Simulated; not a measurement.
Single-point calculation of C

- system: C (P6/mmm, 2 atoms in the cell)
- method: DFT PBE, scalar-relativistic, plane waves, PAW; levels and slopes on a dense k mesh at the converged density, no spin polarisation

The structure derives from a Materials Project entry.

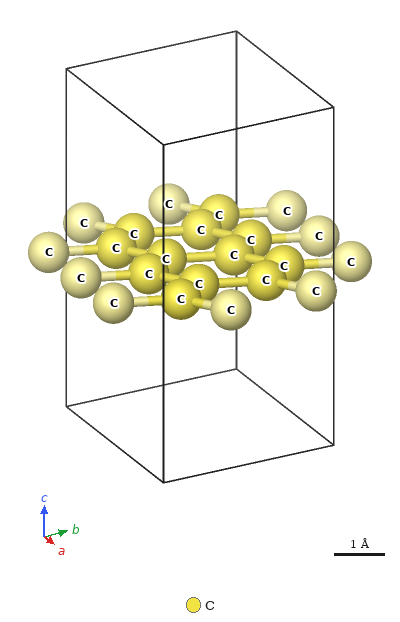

**Figure 1.** The input geometry (ball-and-stick view of the 3 × 2 repeat of the cell, with the vacuum cut short, seen slightly off an axis; neighbours outside the cell are drawn fainter).

**Input file**
```yaml
crystal:
  lattice:
    - [2.45617016, 0.0, 0.0]
    - [-1.22808508, 2.12710576, 0.0]
    - [0.0, 0.0, 8.52380336]
  atoms:
    - { symbol: C, position: [0.33333333, 0.66666667, 0.0] }
    - { symbol: C, position: [0.66666667, 0.33333333, 0.0] }
basis:
  ecutwfc: 420
kpoints:
  mp_grid: { grid: [18, 18, 6] }
hamiltonian:
  xc: pbe
scf:
  occupations: { method: gaussian, width: 0.05 }
output:
  forces: true
  eigenvalues: true
  eigenstates:
    nscf_kmesh: { grid: [42, 42, 12] }
    top_band: c6
    de_dk: true
    localisation: false
  stress: true
checkpoint:
  write: ck
  compress: false
  write_wavefunctions: false
  write_every: 100000
```

Run on 1 thread of Arm Neoverse V2, 24 GiB of memory available, shared host.

Run as:
```bash
dft run input.yaml --threads 1 --pin off --max-ram 3072MiB --backend cpu --events-out ev --progress --plain --runs-dir out
```

**Output**
```
Engine: dft, aarch64-unknown-linux-gnu
Pseudopotentials: kind: paw
Pseudopotential: C, paw, valence charge 4, recommended cutoff 420 eV (normal), C.paw
Functional definition: PBE
  parameter kappa = 0.804
  parameter beta = 0.06672455060314922
  exchange = pbe_x(kappa = kappa, mu = beta*pi^2/3)
  correlation = pbe_c(beta = beta)
Crystal: 2 atoms, lattice volume = 44.533 Å³
Basis set: ecut = 420 eV, 839 PW (Γ), exchange–correlation on 36×36×120 points (8 copies of the dense FFT grid, shifted against one another)
Bands: 8, of which v1, the nominal top of the filled ones, is band 4 counted from 1 (3 counted from 0)
Symmetry: 24 space group operations
Space group: P6/mmm (ITA 191), of the structure as read, at distance tolerance 3.5e-5 Å
k-points: 148 of 1944
Non-local potential: C, projectors of the file, l = 0: 2, l = 1: 2, l = 2: 1
PAW form: soft (Blöchl's): semilocal exchange-correlation on the pseudo side does not see the compensation charge
PAW one-centre angular grid: C, 110 points (default); XC on 64 Gauss nodes
Initial density: superposition of atomic densities (neutral atoms: chi_scale 0, normalization atom), corrected by the library's trained network
Initial wavefunctions: pseudopotential atomic-orbital guess
Functional: x = pbe(κ = 0.804, μ = 0.2195149727645171), c = pbe(β = 0.06672455060314922)
SCF iter   1: F=—  HF=-501.881637 eV  |F-HF|=—  |Δ(HF+E_count)|=         —  Δρ=2.65e-3  dr2=2.79e-3  ethr=1.77e-3  ⟨swp⟩=6.2  Hψ=9061  notcnv=0
preconditioner: auto → LDOS  [metal: Δε(μ)=0.000 eV  Ē_g=16.891 eV  σ=0.050 eV  W_gap=0.00  n_scr=4 (ndim 8)  ℏωp=15.7 eV  f_vac=0.571  D(μ)=0.28/eV (n_scr^D=2)  β→1.0]
SCF iter   2: F=—  HF=-501.881160 eV  |F-HF|=—  |Δ(HF+E_count)|=   4.77e-4  Δρ=6.49e-4  dr2=1.38e-4  ethr=3.48e-5  ⟨swp⟩=2.6  Hψ=3513  notcnv=0
SCF iter   3: F=—  HF=-501.881169 eV  |F-HF|=—  |Δ(HF+E_count)|=   9.24e-6  Δρ=6.32e-5  dr2=1.50e-6  ethr=1.72e-6  ⟨swp⟩=2.1  Hψ=2268  notcnv=0
SCF iter   4: F=—  HF=-501.881192 eV  |F-HF|=—  |Δ(HF+E_count)|=   2.25e-5  Δρ=6.28e-6  dr2=8.43e-9  ethr=1.87e-8  ⟨swp⟩=2.5  Hψ=2190  notcnv=0
SCF iter   5: F=—  HF=-501.881192 eV  |F-HF|=—  |Δ(HF+E_count)|=   5.16e-8  Δρ=6.08e-7  dr2=6.71e-11  ethr=1.05e-10  ⟨swp⟩=2.5  Hψ=1782  notcnv=0
SCF iter   6: F=-501.881192 eV  HF=-501.881192 eV  |F-HF|=3.13e-12  |Δ(HF+E_count)|=  2.09e-10  Δρ=2.81e-8  dr2=2.49e-13  ethr=1.00e-12  ⟨swp⟩=8.6  Hψ=7065  notcnv=0
SCF 1 converged in 6 iterations: F = -501.881192 eV  dr2 = 2.49e-13
  greatest PAW one-centre occupation: 0.675 electrons in one spin orbital (limit 2), on the C atom at site 1 (counted from 0), in its partial waves of l = 0
NSCF: frozen V_eff on 1183 k-points
SCF converged after 6 iterations
Free energy (F): -501.881192 eV
Harris-Foulkes:  -501.881192 eV  (|F-HF|=3.13e-12)
Internal energy: -501.880844 eV  (E = F + TS)
E sigma→0 (E₀):  -501.881018 eV
Entropy (-TS):   -0.000348 eV (-0.174 meV/atom)
Fermi energy:    0.241957 eV
--- Per-component energies (eV) ---
  E_band       = -71.629679
  E_kinetic    = 182.349884
  E_local      = -1206.911461  (includes V_loc(G=0)·N_el)
  E_nonlocal   = 54.754086
  E_hartree    = 515.426708
  E_xc         = -96.113489
  E_vxc        = -118.991692  (∫ρ·V_xc dr)
  E_paw        = -198.750842  (= ΣΔE_a)
  E_vpaw       = -13.683910  (= ΣTr[D̂ρ^β])
  E_aug_tail   = 0.000015  (compensation charges beyond the density's cutoff)
  E_ewald      = 247.364255
  E_smearing   = -0.000348  (= −TS)
  E_closure    = -0.000000  (closes the sum)
  Σ components = -501.881192   (vs F -501.881192, Δ=0.00e0)
--- Forces (eV/Å), atoms counted from 1 ---
  atom   1  C     -0.00000000     0.00000000    -0.00000000
  atom   2  C     -0.00000000    -0.00000000     0.00000000
  max |Σ_I F_I| component: 3.70e-16 eV/Å
--- Stress (GPa, compression-positive) ---
        2.083193      -0.000000      -0.000000
       -0.000000       2.083193       0.000000
       -0.000000       0.000000      -0.000988
  P = ⅓ Tr σ = 1.3885 GPa (13.885 kbar)
--- Band table (eV; the first three rows and the last of 148) ---
  k-point 0: bands = ["-19.3774", "-7.4601", "-2.8019", "-2.8019", "3.1915", "5.5085", "7.1998", "8.6451"]
  k-point 1: bands = ["-19.3774", "-7.4602", "-2.8019", "-2.8019", "3.2781", "5.1325", "7.6887", "8.6452"]
  k-point 2: bands = ["-19.3773", "-7.4604", "-2.8020", "-2.8020", "3.5347", "4.5084", "8.5996", "8.6458"]
  k-point 147: bands = ["-12.3994", "-12.3994", "-10.4155", "0.2418", "0.2418", "10.8563", "13.2821", "13.2821"]
--- Fermi surface from the table of eigenstates, both spin states counted (twice the sheets' area in a run without spin) ---
  How far the three rows differ hints at the mesh's error and does not bound it.
  reading                E - E_F (eV)   area (Å⁻²)  resistivity times mean free path along x, y, z (Ω·m²), under one mean free path over the surface
  by tetrahedra                0.0001        0.000  none: next to no area along some direction
  by the states' slopes        0.0001        0.000  4.6983e-11  4.6983e-11  3.3160e-6
  on every second point  not read: on its mesh, or on one of the eight of every second point, the electrons fill whole bands (an insulator's do; a metal wants a denser output.eigenstates.nscf_kmesh)
```

**Results in brief**

- outcome: converged
- space group (tolerance 0.01 Å): P6/mmm (191)
- electrons treated: 8
- free energy: −501.8812 eV
- Fermi energy: 0.242 eV
- pressure: 1.39 GPa
- largest force (length of the vector): under 0.001 eV/Å
- wall time: 17 s
- peak memory: 0.52 GiB
